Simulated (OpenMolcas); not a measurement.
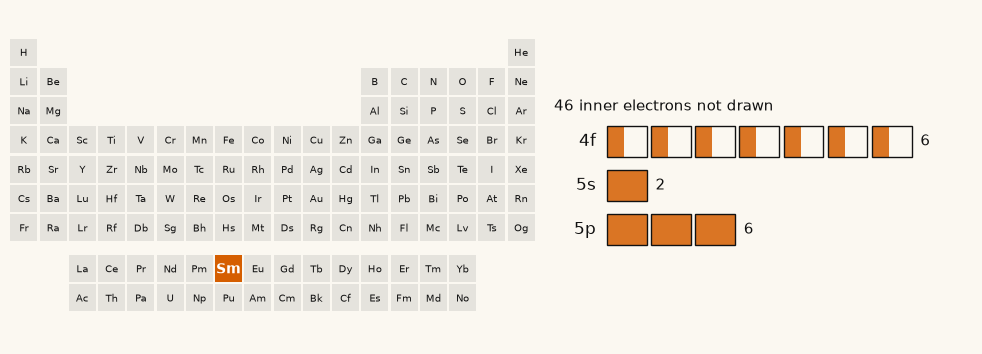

Left, the place of samarium in the periodic table; right, the outer shells of the leading configuration of the lowest level: a box for each of the 2l + 1 orbitals, shaded by the share of the shell that is filled, with the electron count at the right.

**Run report: Sm²⁺, multiconfigurational calculation (part 1 of 2)**

System: Sm²⁺, among 2 point charges of −0.5 e at 2.57 Å, linear (D∞h), whose field is part of the energies.
Method: state-averaged CASSCF, active space 6 electrons in the shell 4f, basis ANO-RCC-VDZP, DKH2 scalar Hamiltonian, spin-orbit coupling by RASSI with atomic mean-field integrals (OpenMolcas).

**Input file**
```
&GATEWAY
Coord
1

Sm 0.0 0.0 0.0
Basis=ANO-RCC-VDZP
Group=XYZ
NoMove
AngMom=0.0 0.0 0.0
AMFI
XField
1 Angstrom 0
0.000000 0.000000 2.570000 -0.500000
&SEWARD
&RASSCF
FileOrb=start.orb
Symmetry=1
Spin=7
nActEl=6 0 0
Inactive=15 12
Ras2=0 7
CIRoot=7 7 1
SDav=7
CIMx=300
Iter=120 100
PrWF=0.3
OrbListing=Nothing
MaxOrb=0
>>> COPY $Project.JobIph JOB001
&RASSCF
FileOrb=start.orb
Symmetry=1
Spin=5
nActEl=6 0 0
Inactive=15 12
Ras2=0 7
CIRoot=140 140 1
SDav=140
CIMx=300
Iter=120 100
PrWF=0.3
OrbListing=Nothing
MaxOrb=0
CIOnly
>>> COPY $Project.JobIph JOB002
&RASSCF
FileOrb=start.orb
Symmetry=1
Spin=3
nActEl=6 0 0
Inactive=15 12
Ras2=0 7
CIRoot=162 162 1
SDav=588
CIMx=300
Iter=120 100
PrWF=0.3
OrbListing=Nothing
MaxOrb=0
CIOnly
>>> COPY $Project.JobIph JOB003
&RASSCF
FileOrb=start.orb
Symmetry=1
Spin=1
nActEl=6 0 0
Inactive=15 12
Ras2=0 7
CIRoot=162 162 1
SDav=490
CIMx=300
Iter=120 100
PrWF=0.3
OrbListing=Nothing
MaxOrb=0
CIOnly
>>> COPY $Project.JobIph JOB004
&RASSI
NrOfJobIphs=3 7 86 77
1 2 3 4 5 6 7
1 2 3 4 5 6 7 8 9 10 11 12 13 14 15 16 17 18 19 20 21 22 23 24 25 26 27
28 29 30 31 32 33 34 35 36 37 38 39 40 41 42 43 44 45 46 47 48 49 50 51
52 53 54 55 56 57 58 59 60 61 62 63 64 65 66 67 68 69 70 71 72 73 74 75
76 77 78 79 80 81 82 83 84 85 86
1 2 3 4 5 6 7 8 9 10 11 12 13 14 15 16 17 18 19 20 21 22 23 24 25 26 27
28 29 30 31 32 33 34 35 36 37 38 39 40 41 42 43 44 45 46 47 48 49 50 51
52 53 54 55 56 57 58 59 60 61 62 63 64 65 66 67 68 69 70 71 72 73 74 75
76 77
IphNames
JOB001
JOB002
JOB003
EJob
SpinOrbit
DIPRint=1.0
SOCoupling=1000.0
Subsets=2
Property=9
'ANGMOM' 1 'ANGMOM' 2 'ANGMOM' 3 'MLTPL  1' 1 'MLTPL  1' 2 'MLTPL  1' 3
'AMFI' 1 'AMFI' 2 'AMFI' 3
SOProperty=3
'ANGMOM' 1 'ANGMOM' 2 'ANGMOM' 3
```

The file start.orb holds starting orbitals from an earlier step. A driver script formed the levels outside the program, from RASSI's spin-orbit matrix and the active-space energies, averaged over the components of each term or state.

Hardware: 1 thread of Arm Neoverse V2, 24 GiB of memory available, shared host.

Run as:
```bash
OMP_NUM_THREADS=1 MOLCAS_MEM=2252 MOLCAS_PROJECT=a pymolcas a.inp > a.log  # once for each step of the input, in one work folder
```

**Log (extracts)**
```
--- SEWARD ---
Basis set label: SM.ANO-RCC...7S6P4D2F1G.

      Electronic valence basis set:
      ------------------
      Associated Effective Charge  62.000000 au
      Associated Actual Charge     62.000000 au
      Nuclear Model: Point charge

      Shell  nPrim  nBasis  Cartesian Spherical Contaminant
         s      25       7        X
         p      22       6        X
         d      15       4                 X
         f      11       2                 X
         g       4       1                 X
                  Relativistic Douglas-Kroll-Hess integrals:
                    - DKH order of Hamiltonian: 2
                    - DKH order of Properties : 0
                  Atomic mean-field integrals
--- RASSCF ---
Wave function specifications:
      -----------------------------

      Number of closed shell electrons          54
      Number of electrons in active shells       6
      Max number of holes in RAS1 space          0
      Max nr of electrons in RAS3 space          0
      Number of inactive orbitals               27
      Number of active orbitals                  7
      Number of secondary orbitals              34
      Spin quantum number                      3.0
      State symmetry                             1
Orbital specifications:
      -----------------------

      Symmetry species                           1   2
                                                ag  au
      Frozen orbitals                            0   0
      Inactive orbitals                         15  12
      Active orbitals                            0   7
      RAS1 orbitals                              0   0
      RAS2 orbitals                              0   7
      RAS3 orbitals                              0   0
      Secondary orbitals                        21  13
      Deleted orbitals                           0   0
      Number of basis functions                 36  32
      Number of CSFs                             7
      Number of root(s) required                 7
      Iter CI   SX   CI       RASSCF       Energy    max ROT     max BLB   max BLB  Level Ln srch  Step   QN
          iter iter root      energy       change     param      element    value   shift minimum  type update
 Nr of preliminary CI iterations:   1
      Total energies have been shifted. Add               -10000.00 au
        1   1    8    0  -418.28427836    0.00E+00  -2.69E-02   11  24 2  6.11E-02*  0.50   0.00    SX    NO
        2   1    8    0  -418.28901580   -4.74E-03* -1.71E-02    7  23 2  3.93E-02*  0.40   0.00    SX    NO
        3   1    8    0  -418.29052492   -1.51E-03*  1.26E-02   12  25 1  2.72E-02*  0.47   0.00    SX    NO
        4   1    8    0  -418.29135554   -8.31E-04*  8.84E-03   10  23 1 -1.97E-02*  0.42   0.00    SX    NO
        5   1    8    0  -418.29172962   -3.74E-04*  3.66E-03   11  24 1  1.41E-02*  0.46   0.58    LS   YES
        6   1    6    0  -418.29215535   -4.26E-04*  3.40E-04   12  22 2  1.13E-03*  0.44   1.02    QN   YES
        7   1    5    0  -418.29215662   -1.27E-06*  1.45E-04   12  22 2  5.04E-04*  0.44   1.43    LS   YES
        8   1    6    0  -418.29215675   -1.25E-07*  7.47E-05   12  22 2  2.35E-04*  0.44   1.00    QN   YES
        9   1    4    0  -418.29215680   -5.10E-08* -1.29E-05   12  22 2  3.56E-05   0.44   1.13    QN   YES
       10   1    3    0  -418.29215680   -9.70E-10  -1.26E-06   15  20 1 -3.30E-06   0.44   1.06    QN   YES
      Convergence after 10 iterations
       11   1    3    0  -418.29215680   -9.09E-12  -1.26E-06   10  20 2 -1.26E-06   0.44   1.06    QN   YES
      Natural orbitals and occupation numbers for root  1
      sym 2:   1.000000  -0.000000   1.000000   1.000000   1.000000   1.000000   1.000000
      Natural orbitals and occupation numbers for root  2
      sym 2:   1.000000   1.000000   0.000000   1.000000   1.000000   1.000000   1.000000
      Natural orbitals and occupation numbers for root  3
      sym 2:   1.000000   1.000000   1.000000   1.000000   0.000000   1.000000   1.000000
::    RASSCF root number  1 Total energy: -10418.29409907
::    RASSCF root number  2 Total energy: -10418.29343267
::    RASSCF root number  3 Total energy: -10418.29343267
::    RASSCF root number  4 Total energy: -10418.29196411
::    RASSCF root number  5 Total energy: -10418.29196411
::    RASSCF root number  6 Total energy: -10418.29010249
::    RASSCF root number  7 Total energy: -10418.29010249
--- RASSCF ---
Wave function specifications:
      -----------------------------

      Number of closed shell electrons          54
      Number of electrons in active shells       6
      Max number of holes in RAS1 space          0
      Max nr of electrons in RAS3 space          0
      Number of inactive orbitals               27
      Number of active orbitals                  7
      Number of secondary orbitals              34
      Spin quantum number                      2.0
      State symmetry                             1
Orbital specifications:
      -----------------------

      Symmetry species                           1   2
                                                ag  au
      Frozen orbitals                            0   0
      Inactive orbitals                         15  12
      Active orbitals                            0   7
      RAS1 orbitals                              0   0
      RAS2 orbitals                              0   7
      RAS3 orbitals                              0   0
      Secondary orbitals                        21  13
      Deleted orbitals                           0   0
      Number of basis functions                 36  32
      Number of CSFs                           140
      Number of root(s) required               140
      Iter CI   SX   CI       RASSCF       Energy    max ROT     max BLB   max BLB  Level Ln srch  Step   QN
          iter iter root      energy       change     param      element    value   shift minimum  type update
 Nr of preliminary CI iterations:   1
        1   1    0    0-10418.09191797    0.00E+00   0.00E+00   13  26 2 -1.79E-02*  0.00   0.00    SX    NO
      Natural orbitals and occupation numbers for root  1
      sym 2:   0.954696   0.787980   0.954696   0.824247   0.827067   0.824247   0.827067
      Natural orbitals and occupation numbers for root  2
      sym 2:   0.924557   0.889572   0.782153   0.763418   0.823089   0.908279   0.908932
      Natural orbitals and occupation numbers for root  3
      sym 2:   0.908279   0.908932   0.782153   0.823089   0.763418   0.889572   0.924557
::    RASSCF root number  1 Total energy: -10418.19378854
::    RASSCF root number  2 Total energy: -10418.19371162
::    RASSCF root number  3 Total energy: -10418.19371162
::    RASSCF root number  4 Total energy: -10418.19313584
::    RASSCF root number  5 Total energy: -10418.19313584
::    RASSCF root number  6 Total energy: -10418.17934174
::    RASSCF root number  7 Total energy: -10418.17934174
::    RASSCF root number  8 Total energy: -10418.17930032
::    RASSCF root number  9 Total energy: -10418.17930032
::    RASSCF root number 10 Total energy: -10418.17926883
::    RASSCF root number 11 Total energy: -10418.17926883
::    RASSCF root number 12 Total energy: -10418.17913009
::    RASSCF root number 13 Total energy: -10418.17913009
::    RASSCF root number 14 Total energy: -10418.17911704
::    RASSCF root number 15 Total energy: -10418.17911704
::    RASSCF root number 16 Total energy: -10418.17893051
::    RASSCF root number 17 Total energy: -10418.17893051
::    RASSCF root number 18 Total energy: -10418.17875560
::    RASSCF root number 19 Total energy: -10418.17875560
::    RASSCF root number 20 Total energy: -10418.17863270
::    RASSCF root number 21 Total energy: -10418.17863270
::    RASSCF root number 22 Total energy: -10418.17858869
::    RASSCF root number 23 Total energy: -10418.17467546
::    RASSCF root number 24 Total energy: -10418.17455894
::    RASSCF root number 25 Total energy: -10418.17455894
::    RASSCF root number 26 Total energy: -10418.17417828
::    RASSCF root number 27 Total energy: -10418.17417828
::    RASSCF root number 28 Total energy: -10418.17355621
::    RASSCF root number 29 Total energy: -10418.17355621
::    RASSCF root number 30 Total energy: -10418.17297479
--- RASSCF ---
Wave function specifications:
      -----------------------------

      Number of closed shell electrons          54
      Number of electrons in active shells       6
      Max number of holes in RAS1 space          0
      Max nr of electrons in RAS3 space          0
      Number of inactive orbitals               27
      Number of active orbitals                  7
      Number of secondary orbitals              34
      Spin quantum number                      1.0
      State symmetry                             1
Orbital specifications:
      -----------------------

      Symmetry species                           1   2
                                                ag  au
      Frozen orbitals                            0   0
      Inactive orbitals                         15  12
      Active orbitals                            0   7
      RAS1 orbitals                              0   0
      RAS2 orbitals                              0   7
      RAS3 orbitals                              0   0
      Secondary orbitals                        21  13
      Deleted orbitals                           0   0
      Number of basis functions                 36  32
      Number of CSFs                           588
      Number of root(s) required               162
      Iter CI   SX   CI       RASSCF       Energy    max ROT     max BLB   max BLB  Level Ln srch  Step   QN
          iter iter root      energy       change     param      element    value   shift minimum  type update
 Nr of preliminary CI iterations:   1
        1   1    0    0-10418.08566851    0.00E+00   0.00E+00   13  26 2 -2.03E-02*  0.00   0.00    SX    NO
      Natural orbitals and occupation numbers for root  1
      sym 2:   0.868122   0.839498   0.868024   0.857078   0.850023   0.858006   0.859248
      Natural orbitals and occupation numbers for root  2
      sym 2:   0.868024   0.839498   0.868122   0.850023   0.859248   0.857078   0.858006
      Natural orbitals and occupation numbers for root  3
      sym 2:   0.876520   0.824243   0.876520   0.858553   0.852805   0.858553   0.852805
::    RASSCF root number  1 Total energy: -10418.11007500
::    RASSCF root number  2 Total energy: -10418.11007500
::    RASSCF root number  3 Total energy: -10418.11002957
::    RASSCF root number  4 Total energy: -10418.10635433
::    RASSCF root number  5 Total energy: -10418.10635433
::    RASSCF root number  6 Total energy: -10418.10600230
::    RASSCF root number  7 Total energy: -10418.10600230
::    RASSCF root number  8 Total energy: -10418.10560483
::    RASSCF root number  9 Total energy: -10418.10560483
::    RASSCF root number 10 Total energy: -10418.10521339
::    RASSCF root number 11 Total energy: -10418.10521339
::    RASSCF root number 12 Total energy: -10418.10486596
::    RASSCF root number 13 Total energy: -10418.10486596
::    RASSCF root number 14 Total energy: -10418.10458273
::    RASSCF root number 15 Total energy: -10418.10458273
::    RASSCF root number 16 Total energy: -10418.10436754
::    RASSCF root number 17 Total energy: -10418.10436754
::    RASSCF root number 18 Total energy: -10418.10421409
::    RASSCF root number 19 Total energy: -10418.10421409
::    RASSCF root number 20 Total energy: -10418.10411165
::    RASSCF root number 21 Total energy: -10418.10411165
::    RASSCF root number 22 Total energy: -10418.10404876
::    RASSCF root number 23 Total energy: -10418.10404876
::    RASSCF root number 24 Total energy: -10418.10401552
::    RASSCF root number 25 Total energy: -10418.10401552
::    RASSCF root number 26 Total energy: -10418.10400522
::    RASSCF root number 27 Total energy: -10418.10115040
::    RASSCF root number 28 Total energy: -10418.10115040
::    RASSCF root number 29 Total energy: -10418.10114815
::    RASSCF root number 30 Total energy: -10418.10114815
--- RASSCF ---
Wave function specifications:
      -----------------------------

      Number of closed shell electrons          54
      Number of electrons in active shells       6
      Max number of holes in RAS1 space          0
      Max nr of electrons in RAS3 space          0
      Number of inactive orbitals               27
      Number of active orbitals                  7
      Number of secondary orbitals              34
      Spin quantum number                      0.0
      State symmetry                             1
Orbital specifications:
      -----------------------

      Symmetry species                           1   2
                                                ag  au
      Frozen orbitals                            0   0
      Inactive orbitals                         15  12
      Active orbitals                            0   7
      RAS1 orbitals                              0   0
      RAS2 orbitals                              0   7
      RAS3 orbitals                              0   0
      Secondary orbitals                        21  13
      Deleted orbitals                           0   0
      Number of basis functions                 36  32
      Number of CSFs                           490
      Number of root(s) required               162
      Iter CI   SX   CI       RASSCF       Energy    max ROT     max BLB   max BLB  Level Ln srch  Step   QN
          iter iter root      energy       change     param      element    value   shift minimum  type update
 Nr of preliminary CI iterations:   1
        1   1    0    0-10418.03849681    0.00E+00   0.00E+00   13  26 2 -2.40E-02*  0.00   0.00    SX    NO
      Natural orbitals and occupation numbers for root  1
      sym 2:   0.864907   0.840298   0.864907   0.856864   0.858080   0.856864   0.858080
      Natural orbitals and occupation numbers for root  2
      sym 2:   1.000000   0.000000   1.000000   1.000000   1.000000   1.000000   1.000000
      Natural orbitals and occupation numbers for root  3
      sym 2:   1.000000   0.000000   1.000000   1.000000   1.000000   1.000000   1.000000
::    RASSCF root number  1 Total energy: -10418.07229435
::    RASSCF root number  2 Total energy: -10418.07013032
::    RASSCF root number  3 Total energy: -10418.07013032
::    RASSCF root number  4 Total energy: -10418.06942136
::    RASSCF root number  5 Total energy: -10418.06942136
::    RASSCF root number  6 Total energy: -10418.06891239
::    RASSCF root number  7 Total energy: -10418.06891239
::    RASSCF root number  8 Total energy: -10418.06853640
::    RASSCF root number  9 Total energy: -10418.06853640
::    RASSCF root number 10 Total energy: -10418.06825111
::    RASSCF root number 11 Total energy: -10418.06825111
::    RASSCF root number 12 Total energy: -10418.06802437
::    RASSCF root number 13 Total energy: -10418.06802437
::    RASSCF root number 14 Total energy: -10418.06783354
::    RASSCF root number 15 Total energy: -10418.06783354
::    RASSCF root number 16 Total energy: -10418.06766659
::    RASSCF root number 17 Total energy: -10418.06766659
::    RASSCF root number 18 Total energy: -10418.06752057
::    RASSCF root number 19 Total energy: -10418.06752057
::    RASSCF root number 20 Total energy: -10418.06739835
::    RASSCF root number 21 Total energy: -10418.06739835
::    RASSCF root number 22 Total energy: -10418.06730537
::    RASSCF root number 23 Total energy: -10418.06730537
::    RASSCF root number 24 Total energy: -10418.06724705
::    RASSCF root number 25 Total energy: -10418.06724705
::    RASSCF root number 26 Total energy: -10418.06722717
::    RASSCF root number 27 Total energy: -10418.06338904
::    RASSCF root number 28 Total energy: -10418.06338904
::    RASSCF root number 29 Total energy: -10418.06333173
::    RASSCF root number 30 Total energy: -10418.06333173
```

(Continued in part 2.) Outcome of the run: converged.

The OpenMolcas run behind this took 79 s (wall time) on one thread of Arm Neoverse V2. The machine was shared with other jobs, which can slow a run.
